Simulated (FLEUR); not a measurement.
# GdSe: one coupling from two orders, and a test

Aim: get Heisenberg couplings of GdSe from the energies of collinear orders, with pencil and paper, and test them on an order left out of the fit.

Program: FLEUR MaX-R8.1. Level of theory: PBE with U = 6.7 eV, J = 0.7 eV on Gd f; all-electron FLAPW, Dirac cores, scalar-relativistic bands. Results are calculated unless marked as measured.

## 1. Set-up

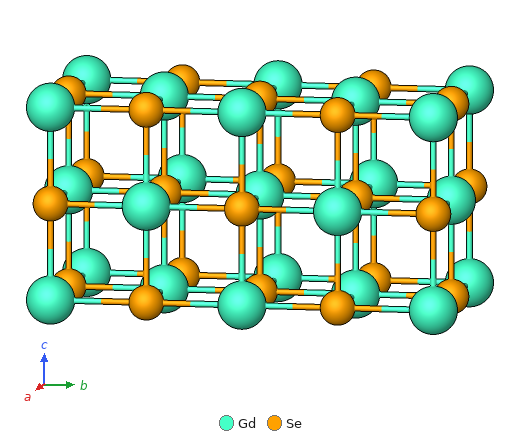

The starting structure, seen slightly off an axis (gadolinium teal, selenium orange). 1×2×1 cells are drawn. This picture shows the conventional cell, with its axes. Some periodic images of atoms are drawn too.

Coordinates:

```cif
data_structure
_symmetry_space_group_name_H-M 'P 1'
_symmetry_Int_Tables_number 1
_cell_length_a 4.0807
_cell_length_b 4.0807
_cell_length_c 4.0807
_cell_angle_alpha 60.000
_cell_angle_beta 60.000
_cell_angle_gamma 60.000
_cell_volume 48.05
loop_
_atom_site_label
_atom_site_type_symbol
_atom_site_fract_x
_atom_site_fract_y
_atom_site_fract_z
_atom_site_occupancy
Gd1 Gd 0.00000 0.00000 0.00000 1
Se2 Se 0.50000 0.50000 0.50000 1
```

## 2. The parallel order

All energies count from this run. The U counters the self-interaction that shrinks the moments of a localised shell.

The file n_mmp_mat seeds the f occupations with whole cubic orbitals by Hund's first rule, so that the U acts from the first pass. inpgen writes inp.xml from crystal.txt; cutoffs, mixing, functional, smearing and local orbitals are then set in the file. The k list default-1 (kpts.xml, not shown) is a Γ-centred 6×6×6 mesh; where the ranks do not divide the number of points, some are split in two of half the weight.

Input file inp.xml:

```
<?xml version="1.0" encoding="UTF-8" standalone="no"?>
<fleurInput fleurInputVersion="0.39">
   <comment>
      GdSe
   </comment>
   <calculationSetup>
      <cutoffs Kmax="3.6" Gmax="10.8" GmaxXC="10.8" numbands="0"/>
      <scfLoop itmax="130" minDistance="0.0001" maxIterBroyd="15" imix="Anderson" alpha="0.05" precondParam="0.0" spinf="2.0" sdNocoIR="T"/>
      <coreElectrons ctail="T" frcor="F" kcrel="0" coretail_lmax="0"/>
      <xcFunctional name="pbe" relativisticCorrections="F"/>
      <magnetism jspins="2"/>
      <soc l_soc="F" theta="0.0" phi="0.0" spav="F"/>
      <expertModes spex="0" secvar="F"/>
      <geometryOptimization l_f="F" forcealpha="1.0" forcemix="BFGS" epsdisp="0.00001" epsforce="0.00001"/>
      <ldaU l_linMix="F" mixParam="0.05" spinf="1.0"/>
   </calculationSetup>
   <cell>
      <bzIntegration valenceElectrons="34.0" mode="hist" fermiSmearingEnergy="0.00183747">
         <kPointListSelection listName="default-1"/>
         <xi:include xmlns:xi="http://www.w3.org/2001/XInclude" href="kpts.xml"> </xi:include>
      </bzIntegration>
      <xi:include xmlns:xi="http://www.w3.org/2001/XInclude" href="sym.xml"> </xi:include>
      <bulkLattice scale="1.0">
         <bravaisMatrix>
            <row-1>    0.0000000000000000     5.4528047325332993     5.4528047325332993</row-1>
            <row-2>    5.4528047325332993     0.0000000000000000     5.4528047325332993</row-2>
            <row-3>    5.4528047325332993     5.4528047325332993     0.0000000000000000</row-3>
         </bravaisMatrix>
      </bulkLattice>
   </cell>
   <atomSpecies>
      <species name="Gadolinium7.000" element="Gd" atomicNumber="64">
         <mtSphere radius="2.66" gridPoints="879" logIncrement="0.015"/>
         <atomicCutoffs lmax="10" lnonsphr="8"/>
         <electronConfig flipSpins="F">
            <coreConfig>(1s1/2) (2s1/2) (2p1/2) (2p3/2) (3s1/2) (3p1/2) (3p3/2) (4s1/2) (3d3/2) (3d5/2) (4p1/2) (4p3/2) (4d3/2) (4d5/2)</coreConfig>
            <valenceConfig>(5s1/2) (5p1/2) (5p3/2) (6s1/2) (4f5/2) (4f7/2) (5d3/2) (5d5/2)</valenceConfig>
            <stateOccupation state="(4f5/2)" spinUp="2.5" spinDown="0.5"/>
            <stateOccupation state="(4f7/2)" spinUp="4.0" spinDown="0.0"/>
            <stateOccupation state="(5d3/2)" spinUp="0.4" spinDown="0.0"/>
            <stateOccupation state="(5d5/2)" spinUp="0.6" spinDown="0.0"/>
         </electronConfig>
         <energyParameters s="6" p="6" d="5" f="4"/>
         <ldaU l="3" U="6.7" J="0.7" l_amf="F"/>
         <lo type="SCLO" l="0" n="5" eDeriv="0"/>
         <lo type="SCLO" l="1" n="5" eDeriv="0"/>
      </species>
      <species name="Selenium (Se)" element="Se" atomicNumber="34">
         <mtSphere radius="2.66" gridPoints="879" logIncrement="0.014"/>
         <atomicCutoffs lmax="10" lnonsphr="8"/>
         <electronConfig flipSpins="F">
            <coreConfig>(1s1/2) (2s1/2) (2p1/2) (2p3/2) (3s1/2) (3p1/2) (3p3/2)</coreConfig>
            <valenceConfig>(4s1/2) (3d3/2) (3d5/2) (4p1/2) (4p3/2)</valenceConfig>
            <stateOccupation state="(4p1/2)" spinUp="0.666667" spinDown="0.666667"/>
            <stateOccupation state="(4p3/2)" spinUp="1.333333" spinDown="1.333333"/>
         </electronConfig>
         <energyParameters s="4" p="4" d="3" f="4"/>
      </species>
   </atomSpecies>
   <atomGroups>
      <atomGroup species="Gadolinium7.000">
         <relPos label="                   1">.0000000000 .0000000000 .0000000000</relPos>
         <force calculate="T" relaxXYZ="TTT"/>
      </atomGroup>
      <atomGroup species="Selenium (Se)">
         <relPos label="                   2">1.000/2.000 1.000/2.000 1.000/2.000</relPos>
         <force calculate="T" relaxXYZ="TTT"/>
      </atomGroup>
   </atomGroups>
   <output dos="F" band="F" slice="F">
      <bandDOS minEnergy="-.5*Htr" maxEnergy="0.5*Htr" sigma="0.015" storeEVData="T"/>
      <plotting iplot="0" polar="F">
         <plot TwoD="T" vec1="  1.0  0.0  0.0" vec2="  0.0  1.0  0.0" vec3="  0.0  0.0  1.0" zero="  0.0  0.0  0.0" file="plot"/>
      </plotting>
      <moessbauerParams electricFieldGradient="F" isomerShift="F" coreHyperfine="F" valenceHyperfine="F"/>
   </output>
</fleurInput>
```

Input file crystal.txt:

```
GdSe
&input film=F cartesian=F /
0.00000000000  2.88550000000  2.88550000000
2.88550000000  0.00000000000  2.88550000000
2.88550000000  2.88550000000  0.00000000000
1.8897261246
1.0 1.0 1.0

2
64 0.00000000000  0.00000000000  0.00000000000 : 7.000
34 0.50000000000  0.50000000000  0.50000000000

&kpt div1=6 div2=6 div3=6 gamma=T /
```

The run is started by

```bash
OMP_NUM_THREADS=1 inpgen -f crystal.txt > inpgen.log  # inp.xml is then edited as shown
OMP_NUM_THREADS=1 mpirun -n 4 fleur_MPI > fleur.log
```

What it wrote:

```text
Welcome to FLEUR        (www.flapw.de)
      MaX-Release 8.1          (www.max-centre.eu)

 ========== k-point set info ==========
 Selected k-point list: default-1
 k-point list type: mesh
 6 x 6 x 6
 Number of k points: 16

 [... set-up left out ...]
 Iteration:     1   Distance:      22.48917726 me/bohr^3
 Iteration:     2   Distance:      21.42926463 me/bohr^3
 Iteration:     3   Distance:       3.05825645 me/bohr^3
 Iteration:     4   Distance:       0.95152559 me/bohr^3
 Iteration:     5   Distance:       0.90164736 me/bohr^3
[...]
[... left out ...]
            <freeEnergy value="-13710.8809878135"/>
            <extrapolationTo0K value="-13710.8808349418"/>
         </totalEnergy>
         [... left out ...]
         <ldaUDensityMatrixConvergence>
            <distance spin="1" distance="0.000000"/>
            <distance spin="2" distance="0.000000"/>
         </ldaUDensityMatrixConvergence>
         <densityConvergence units="me/bohr^3">
            <chargeDensity spin="1" distance="0.0000533379"/>
            <chargeDensity spin="2" distance="0.0000521050"/>
            <overallChargeDensity distance="0.0000672283"/>
            <spinDensity distance="0.0000812409"/>
         </densityConvergence>
      </iteration>
```

The job ended after 13 s (4 MPI ranks of Intel Xeon Platinum 8488C (Sapphire Rapids), shared host; peak memory 0.27 GiB).

Spin moment in the muffin-tin sphere by atom:

```
atom  spin moment in the muffin-tin sphere (μB)
 Gd1                                       7.08
 Se2                                      -0.04
```

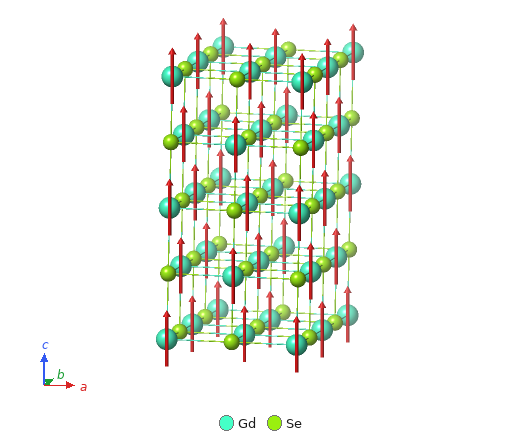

Spin moment in the muffin-tin sphere as arrows, the longest 7.08 μB. Up and down stand for the sign. Arrows give size and sign along the axis of quantisation, drawn up and down the page. 1×2×2 conventional cells are drawn. Some periodic images of atoms are drawn too.

This step gave:

* free energy: -373092.0783 eV
* program's band gap on this mesh (in a metal only a level spacing): 0.04242 eV
* magnetization: 7.127 μB
* final state: ferromagnetic

After 18 cycles the largest moment stands at 7.08 μB.

## 3. The orders used for the fit

The other orders were run with the same settings, on meshes that hold the same points. Free energies are divided by the number of Gd atoms; q is in fractions of the reciprocal vectors of the first run's cell.

```
            order  atoms   mesh  free energy (eV)     eV per Gd  largest moment (μB)
              F +      2  6×6×6      -373092.0783  -373092.0783                 7.08
AF q=(0,0,1/2) +-      4  6×6×3      -746184.2559  -373092.1280                 7.22
```

## 4. Counting neighbours

With E = −Σ J e_i·e_j over ordered pairs of unit vectors, turning a neighbour from parallel to opposed costs 2J a Gd atom. So an order lies 2 Σ n J over the parallel one, n being the opposed neighbours in each shell.

```
shell  distance (Å)  neighbours  opposed in AF q=(0,0,1/2) +-  opposed in AF q=(0,1/2,1/2) +-
   J1          4.08          12                             6                               8
   J2          5.77           6                             6                               0
```

Only J1 is kept.

## 5. Solving

```
2 × 6 × J1 = -49.6 meV    (AF q=(0,0,1/2) +-)
J1 = -4.13 meV
```

## 6. The test

The couplings now give the orders that were left out:

```
2 × 8 × (-4.13) = -66.1 meV    (AF q=(0,1/2,1/2) +-)
```

The runs themselves:

```
              order  atoms   mesh  free energy (eV)     eV per Gd  largest moment (μB)  over the parallel order (meV)  foretold (meV)
AF q=(0,1/2,1/2) +-      4  6×3×6      -746184.1950  -373092.0975                 7.14                          -19.1           -66.1
```

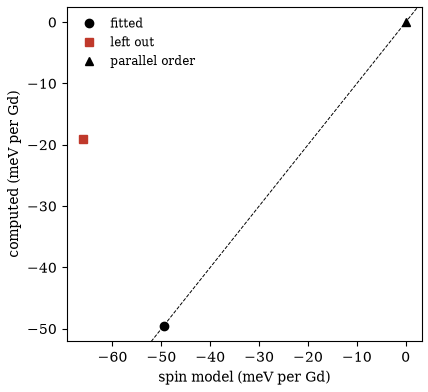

Computed energies of the orders against the model; the dashed line marks agreement.

## 7. One more shell

One try is to add the next shell, though changing moments can also cause the miss. Both differences then fix both couplings, and no order is left for a test.

```
2 × 6 × J1 + 2 × 6 × J2 = -49.6 meV    (AF q=(0,0,1/2) +-)
2 × 8 × J1 = -19.1 meV    (AF q=(0,1/2,1/2) +-)
J1 = -1.19 meV
J2 = -2.94 meV
```

## 8. Results

| Item | Value |
| --- | --- |
| effective coupling of the reversed pairs, counted on J1 (Gd–Gd at 4.08 Å) | -4.13 meV |
| largest miss on the orders left out | 47 meV |
| J1 with two shells | -1.19 meV |
| J2 with two shells | -2.94 meV |

**Reading.** The model misses the order left out by 47 meV, 95 % of the largest distance from the parallel order, so it fails: these couplings alone don't describe the crystal. With the next shell added the couplings are J1 = -1.19 and J2 = -2.94 meV, untested. The largest moments of the orders differ by 2.0 % of the greatest. One difference fixes one number: it sums all reversed shells and need not be the coupling of the nearest one, even in sign. The f shell is half filled, so the spin-only picture is fair.

[Logs and program files are shortened in this print: banners, set-up blocks, solver, clock and traceback lines can be left out without a mark of their own.]

[Logs are printed without paths, hosts, clocks, repeated set-up lines and the standing remarks that a program may print on its own settings, such as how far it seeks lower states.]

[Hosts, paths, dates, database ids (printed as entryN), source tags and the programs' standing remarks are cut or masked in the printed files.]

[Where a cell is said to come from a database of computed structures, the database is the Materials Project.]
